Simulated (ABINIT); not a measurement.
# Excitons of MoSe2 (P6_3/mmc) on ever denser meshes, part 3 of 3

Aim: the absorption spectrum of MoSe2 (P6_3/mmc) with electron-hole interaction, and what each part of the kernel does.

ABINIT 10.8.3; PBE and many-body steps on it, plane waves. Known limits of the many-body steps: not at the basis limit; no spin-orbit coupling; coarse k mesh; bindings not settled in the k mesh.

So far. Step 12 (k mesh (12×12×4)): The lowest state lies at 1.894 eV, 0.054 eV under the direct gap. Step 13 (Triplet (no exchange term)): The lowest triplet lies at 1.488 eV; without spin-orbit coupling triplets are dark, so no spectrum is read.

The database entry behind the starting cell has ideal inner coordinates that were not refined, so it need not match the best structure at ambient conditions.

**14. First band above the last**

Level of this step: Bethe-Salpeter equation on PBE with a scissors shift, plane waves, norm-conserving pseudopotentials (ABINIT).

File run.abi:

```
acell 3*1.0 Angstrom
rprim 
  3.287999999975 0.000000000006 0.000000000000
  -1.643999999993 2.847491527619 0.000000000000
  0.000000000000 0.000000000000 12.900000000000
ntypat 2
znucl 42 34
natom 6
typat 1 1 2 2 2 2
xred 
  0.333333333333 0.666666666667 0.250000000000
  0.666666666667 0.333333333333 0.750000000000
  0.333333333333 0.666666666667 0.625000000000
  0.666666666667 0.333333333333 0.125000000000
  0.333333333333 0.666666666667 0.875000000000
  0.666666666667 0.333333333333 0.375000000000
pp_dirpath "pseudos"
pseudos "Mo.upf, Se.upf"
ecut 48
ngkpt 3 3 1
nshiftk 1
shiftk 0 0 0
kptopt 1
chksymbreak 0
istwfk *1
occopt 1
irdwfk 1
optdriver 99
bs_calctype 1
mbpt_sciss 0.572 eV
bs_loband 65
nband 70
bs_exchange_term 1
bs_coulomb_term 11
bs_coupling 0
bs_algorithm 1
bs_freq_mesh 0 5 0.05 eV
zcut 0.15 eV
ecuteps 3
ecutwfn 24
inclvkb 2
irdscr 1
indata_prefix "in"
outdata_prefix "out"
tmpdata_prefix "tmp"
```

Command:

```sh
$ OMP_NUM_THREADS=1 mpirun -n 8 abinit run.abi > log
```

Numbers of over 12 decimals in the logs are rounded to 6 here.

Output:

```text
.Version 10.8.3 of ABINIT. v10.8.2 released Aug 2026.

 Symmetries : space group P6_3/m m c (#194); Bravais hP (primitive hexag.)
================================================================================
 Values of the parameters that define the memory need of the present run
     intxc =       0    ionmov =       0      iscf =       7    lmnmax =       6
     lnmax =       6     mgfft =     108  mpssoang =       3    mqgrid =    5377
     natom =       6  nloc_mem =       1    nspden =       1   nspinor =       1
    nsppol =       1      nsym =      24    n1xccc =    2501    ntypat =       2
    occopt =       1   xclevel =       2
-    mband =          70        mffmem =           1         mkmem =           1
       mpw =        4586          nfft =       97200          nkpt =           3
================================================================================
  Rough estimation (10% accuracy) of disk space for files :
================================================================================

--------------------------------------------------------------------------------
------------- Echo of variables that govern the present computation ------------
--------------------------------------------------------------------------------
 -outvars: echo values of preprocessed input variables --------
            acell      1.8897261259E+00  1.8897261259E+00  1.8897261259E+00 Bohr

     bs_algorithm           1
     bs_freq_mesh      0.00000000E+00  1.83746611E-01  1.83746611E-03 Hartree
        bs_loband          65
      chksymbreak           0
             ecut      2.40000000E+01 Hartree
          ecuteps      3.00000000E+00 Hartree
          ecutwfn      2.40000000E+01 Hartree
-          fftalg         312
           irdscr           1
[...]
Together with 24 symmetry operations and time-reversal symmetry
 yields     9 points in the full Brillouin Zone.

 vcoul_init : cutoff-mode = AUXILIARY_FUNCTION
 q-points for optical limit:   1
     1)      0.000010    0.000020    0.000030
 setmesh: FFT mesh size selected  =    20x   20x   80
          total number of points  =        32000

 ==== Fundamental parameters for the solution of the Bethe-Salpeter equation: ====
 Algorithm: Direct diagonalization.
 Dimension of the v, W matrices,  npweps  = 217
 Cutoff for the wavefunctions,    npwwfn  = 4577
 Number of k-points in the IBZ,   nkibz   = 3
 Highest empty band included,     nband   = 70
 === Spin UP ===
 Number of resonant transitions          0
 Lowest occupied state                   65
 Highest occupied state                  62
 Lowest unoccupied state                 63
 Highest unoccupied state                70
 Minimum frequency [eV]           Emin    =   0.00
 Maximum frequency [eV]           Emax    =   5.00
 Frequency step [eV]              dE      =   0.05
 Lorentzian broadening [eV]       eta     =   0.15
 RPA L0 with KS energies and KS wavefunctions
 Scissors operator energy [eV] =          0.57
 Local fields effects (v term) included
 Excitonic effects (W term) included
 Full W_GG' included
 W is read from an external SCR file
 Resonant-only calculation (Hermitian case)

 Calculating epsilon_Macro(q-->0,w), along the following directions:
 q = (  0.856409  0.000000  0.000000) [r.l.u.]
 q = (  0.000000  0.856409  0.000000) [r.l.u.]
 q = (  0.000000  0.000000  3.879794) [r.l.u.]
 q = (  0.988896 -0.494448  0.000000) [r.l.u.]
 q = (  0.000000  0.856409  0.000000) [r.l.u.]
 q = (  0.000000  0.000000  3.879794) [r.l.u.]
 Number of electrons calculated from density =  123.1004; Expected =  124.0000
 average of density, n =  0.151035
 r_s =    1.1649
 omega_plasma =   37.4882 [eV]

. Writing resonant excitonic Hamiltonian on file out_BSR; file size=   0.00 [Gb].

--- !ERROR
message: |
    Wrong number of transitions: my_hsize= 0

--- !ERROR
message: |
    Wrong number of transitions: my_hsize= 0

--- from the log ---
Wrong number of transitions: my_hsize= 0
```

Elapsed: 4.3 s, on 8 MPI ranks of Arm Neoverse V1, shared host; peak memory 0.36 GiB.

The run stopped with an error after 4.3 s.

The program's words: Wrong number of transitions: my_hsize= 0

The fault put into this input: a window without a filled band.

**15. The runs together**

Times are wall times on 8 MPI ranks of Arm Neoverse V1, shared host, good to a factor of about two.

| run | mesh | transitions | broadening (eV) | direct gap (eV) | lowest state (eV) | binding (eV) | mesh cell's term (eV) | tallest peak (eV) | height | time |
| --- | --- | --- | --- | --- | --- | --- | --- | --- | --- | --- |
| excitons | 3×3×1 | 504 | 0.1 | 1.948 | 1.599 | 0.349 | 0.214 | 1.60 | 48.6 | 14 s |
| model screening | 3×3×1 | 36 | 0.1 | 1.948 | 1.699 | 0.249 | 0.214 | 1.70 | 43.6 | 5.9 s |
| k mesh (6×6×2) | 6×6×2 | 288 | 0.1 | 1.948 | 1.842 | 0.106 | 0.107 | 2.95 | 13.9 | 15 s |
| k mesh (9×9×2) | 9×9×2 | 648 | 0.1 | 1.948 | 1.865 | 0.083 | 0.082 | 2.80 | 14.2 | 32 s |
| k mesh (12×12×4) | 12×12×4 | 2304 | 0.1 | 1.948 | 1.894 | 0.054 | 0.053 | 2.95 | 14.4 | 4.4 min |
| triplet (no exchange term) | 3×3×1 | 504 | 0.1 | 1.948 | 1.488 | 0.460 | 0.214 | - | - | 14 s |

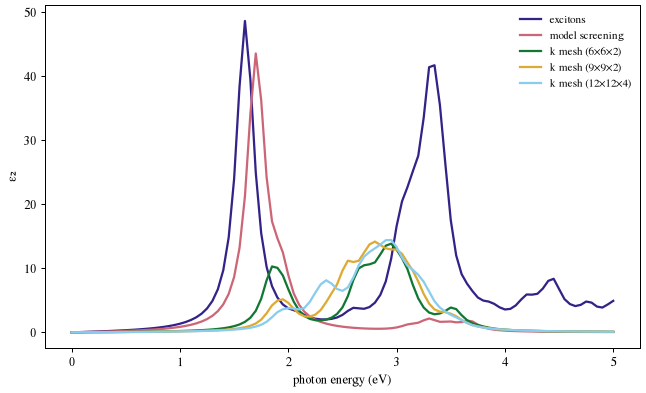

The spectra of the runs.

**16. Summary of results**

| Item | Value |
| --- | --- |
| excitons | lowest state 1.599 eV (not settled in the k mesh) |
| model screening | lowest state 1.699 eV (not settled in the k mesh) |
| k mesh (6×6×2) | lowest state 1.842 eV (not settled in the k mesh) |
| k mesh (9×9×2) | lowest state 1.865 eV (not settled in the k mesh) |
| k mesh (12×12×4) | lowest state 1.894 eV (not settled in the k mesh) |
| triplet (no exchange term) | lowest state 1.488 eV |

On the 3×3×1 mesh the lowest exciton lies at 1.599 eV, 0.349 eV below the direct gap; one cell of the mesh carries a screened Coulomb term of 0.21 eV by a cubic estimate, rough for this lattice, so this binding is not shown settled. Between the two densest meshes the binding falls by 1.04 of the fall in the mesh cell's term (the screened Coulomb energy of a charge repeated on the supercell that the mesh stands for). The binding is still 1.0 times that term, so the mesh does not resolve the exciton and no limit can be drawn. Model screening, against «excitons (3×3×1)»: the lowest state moves by +0.101 eV (keys changed: bs_loband, nband, bs_coulomb_term, irdscr, mdf_epsinf and irdden). k mesh (6×6×2), against «model screening (3×3×1)»: the lowest state moves by +0.143 eV (keys changed: ngkpt). k mesh (9×9×2), against «k mesh (6×6×2)»: the lowest state moves by +0.022 eV (keys changed: ngkpt). k mesh (12×12×4), against «k mesh (9×9×2)»: the lowest state moves by +0.029 eV (keys changed: ngkpt). Triplet (no exchange term), against «excitons (3×3×1)»: the lowest state moves by −0.111 eV (keys changed: bs_exchange_term). Triplets are dark. A rigid shift treats all transitions alike. In the G0W0 table the openings from the upper filled bands to the empty bands at the same k run from +0.46 to +0.86 eV (median +0.60), where the shift is +0.57 eV, so peaks stand off by such differences. Lines within a few meV of each other can be one level split by numerical noise, or distinct levels. Screening is static and electronic alone, and only transitions inside the band window count. The 3×3×1 mesh is coarse for this cell, which bears on the long-range parts of exchange and screening. The many-body steps are scalar-relativistic: spin-orbit coupling is not in them.

[Paths, hosts, dates, memory and timing lines, banners, echoed tables and standing remarks are left out of the program output.]

[Logs are printed without paths, hosts, clocks, repeated set-up lines and the standing remarks that a program may print on its own settings, such as how far it seeks lower states.]

[Runs of the session that timed out or met a known fault of the program may be left out.]

[Hosts, paths, dates, database ids (printed as entryN), source tags and the programs' standing remarks are cut or masked in the printed files.]

[G0W0 gaps are taken among the corrected bands and points alone; a level outside them can change the order at an edge.]

[Where the unnamed code stands beside ABINIT at settings called matched, ABINIT's density can come from a denser mesh and the files from another edition; pairs whose starting gaps differed by over 0.03 eV were left out, so agreement reads better than it is.]
